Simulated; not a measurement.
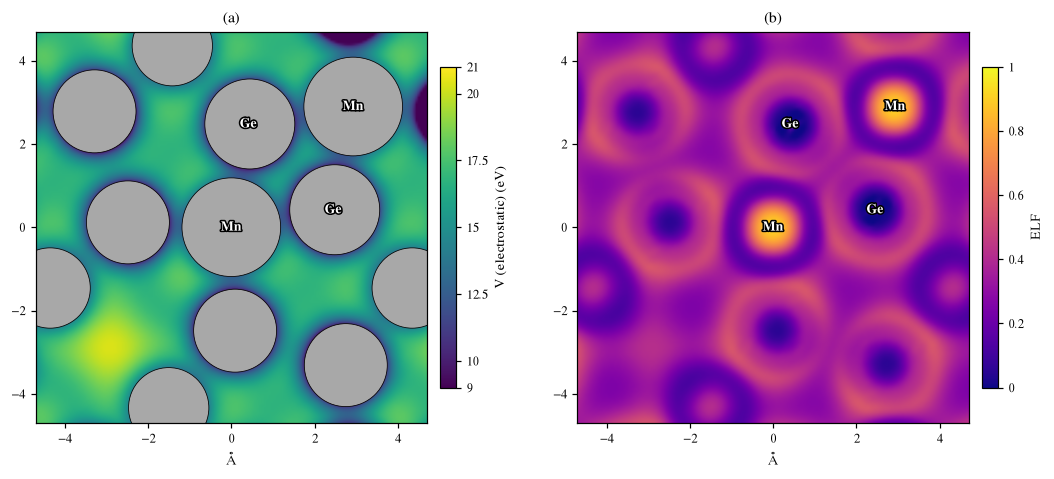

Figure. Mn₅Ge₃. (a) electrostatic potential (local pseudopotential plus Hartree) felt by an electron; (b) ELF on the (111) plane of the conventional cell. Grey discs cover the atomic cores in the potential map.

Space group P6₃/mcm; a structure from a database of computed crystals, not necessarily the ambient phase; spin-polarised.

Theory: DFT PBE, scalar-relativistic, plane waves, PAW.

Core electrons are frozen (PAW), and the valence fields are smoothed inside the atomic spheres.

```
Mn Ge
1.0
     7.13367    0.00000    0.00000
    -3.56683    6.17794    0.00000
     0.00000    0.00000    4.96902
Mn Ge
10 6
Cartesian
  0.8694 1.5059 3.7268
  -2.6974 4.6721 3.7268
  5.3948 0.0000 3.7268
  1.7388 0.0000 1.2423
  0.0000 4.1186 0.0000
  2.6974 4.6721 1.2423
  3.5669 2.0593 0.0000
  -0.8694 1.5059 1.2423
  0.0000 4.1186 2.4845
  3.5669 2.0593 2.4845
  4.3210 0.0000 1.2423
  2.1605 3.7421 3.7268
  -2.1605 3.7421 1.2423
  -1.4063 2.4358 3.7268
  1.4063 2.4358 1.2423
  2.8127 0.0000 3.7268
```

Q: Read the bonding off the picture.

A: The plane passes through Mn and Ge nuclei. Atoms just off the plane (Mn, 0.7 Å away and Ge, 0.4 Å away) can leave unmarked features too. Mn–Ge (2.52 Å): the ELF is about 0.40 at the midpoint. The features right at Mn lie inside the PAW spheres, where the map follows smoothed inner orbitals and isn't to be read closely. Outside the cores the potential energy rises away from the atoms and is highest about 2.1 Å from the nearest atoms; its zero is arbitrary.

Q: Metal or insulator at this level of theory?

A: It is gapless in this calculation (a metal or semimetal).

The PBE cell relaxation behind this (16 atoms in its input) took 7.7 min (wall time) on 4 threads of Intel Xeon at 2.7 GHz, with a peak memory of 2.4 GiB. The command was `dft run input.yaml --threads 4 --pin off --max-ram 10240MiB --backend cpu --events-out ev --progress --plain --runs-dir out`. The host was shared with other jobs. The program was a development build.
